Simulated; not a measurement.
## Single-point calculation of C$_{3}$H$_{9}$Al

The run: single-point calculation of C$_{3}$H$_{9}$Al. Method and program: RHF-CCSD(T), frozen core/def2-TZVPP.

The geometry comes from this level: PBE0-D4/def2-TZVP.

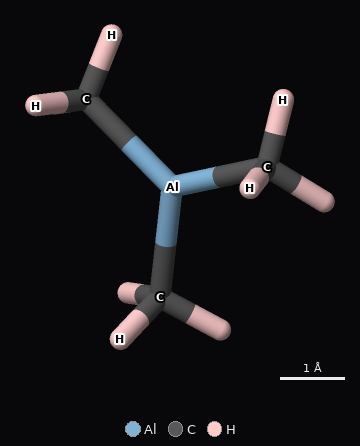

**Figure 1.** The structure (stick view, seen at a tilt). Sticks mark near contacts. Bond lengths as drawn: Al–C 1.96 Å and C–H 1.09 to 1.10 Å.

## Key numbers

| quantity | value |
| --- | --- |
| outcome | converged |
| total energy | −9837.7153 eV |
| mean-field energy | −9818.6733 eV |
| CCSD correlation | −18.3649 eV |
| (T) correction | −0.6771 eV |
| T1 diagnostic | 0.009 |
| SCF solution under orbital rotations | stable |
| hardware | 5 CPU threads and a GPU, shared host |
| wall time | 11 s (CPU time 4.1 s; the host was busy) |
| peak memory | 1.3 GiB |

## Input file
```yaml
crystal:
  periodic: [false, false, false]
  atoms:
    - {symbol: Al, position_ang: [-0.055989, -1.452476, -0.479016]}
    - {symbol: C, position_ang: [1.157309, -1.500535, 1.057757]}
    - {symbol: C, position_ang: [0.626083, -0.955886, -2.246514]}
    - {symbol: C, position_ang: [-1.923829, -2.002225, -0.267633]}
    - {symbol: H, position_ang: [1.654041, -2.477482, 1.110390]}
    - {symbol: H, position_ang: [0.639936, -1.362211, 2.011102]}
    - {symbol: H, position_ang: [1.952543, -0.752751, 0.989561]}
    - {symbol: H, position_ang: [0.986349, -1.849389, -2.771672]}
    - {symbol: H, position_ang: [1.471417, -0.264122, -2.194532]}
    - {symbol: H, position_ang: [-0.141418, -0.509422, -2.884932]}
    - {symbol: H, position_ang: [-2.320633, -1.769587, 0.724656]}
    - {symbol: H, position_ang: [-2.008526, -3.089513, -0.388196]}
    - {symbol: H, position_ang: [-2.585481, -1.553317, -1.013481]}
basis:
  gaussian: {orbitals: def2-TZVPP}
correlation: {method: ccsd_t}
```

Command:
```bash
dft run in.yaml --threads 5 --pin off --events-out ev --progress --plain --max-ram 66560MiB --backend cuda --devices 0, --max-vram 37GiB
```

## What the program printed
```
Functional definition: HF
  name "HF"
  cite "Fock, Z. Phys. 61, 126 (1930) doi:10.1007/BF01340294"
  parent pbe
  exchange = exact_x
  correlation = 0
1483 factors; integrals over basis functions are off by at most 1.1e-3 eV
mean field evaluation 1: about -9814.2419 eV, gradient 4.2e1 eV
mean field evaluation 2: about -9814.3262 eV, gradient 4.2e1 eV
mean field evaluation 4: about -9818.6269 eV, gradient 2.9e0 eV
mean field evaluation 8: about -9818.6732 eV, gradient 7.8e-2 eV
mean field evaluation 16: about -9817.8442 eV, gradient 1.7e1 eV
mean field -9818.67326437 eV, -360.8295871297 hartree, gradient 2.8e-6 eV, S^2 0.000000; 0 other end points of the search recorded, 0 dependent functions left out
8 core orbitals not correlated: weight in the atoms' cores, before any rotation towards them, 1.000 or more for the frozen orbitals, at most 0.000 for the correlated occupied ones
reference -9818.67326437 eV, -360.8295871297 hartree; 12, 12 occupied and 241, 241 virtual orbitals, 1483 factors
second order -16.97120681 eV of doubles, -0.00000000 eV of singles
cycle   1  -17.90193034 eV  change   -9.3e-1 eV  update   7.7e-2
cycle   2  -18.31554624 eV  change   -4.1e-1 eV  update   2.3e-2
cycle   3  -18.36710216 eV  change   -5.2e-2 eV  update   7.9e-3
cycle   4  -18.36534953 eV  change    1.8e-3 eV  update   2.0e-3
cycle   5  -18.36501008 eV  change    3.4e-4 eV  update   6.3e-4
cycle   6  -18.36487399 eV  change    1.4e-4 eV  update   1.8e-4
cycle   7  -18.36485050 eV  change    2.3e-5 eV  update   5.1e-5
cycle   8  -18.36485823 eV  change   -7.7e-6 eV  update   1.8e-5
perturbative correction -0.67713498 eV, -0.0248842516 hartree
Total energy: -9837.71525758 eV, -361.5293674731 hartree
```

Hardware: one NVIDIA H100 GPU, with 5 threads of AMD EPYC 7R13. The machine and GPU were shared with other jobs. The program was a development build.
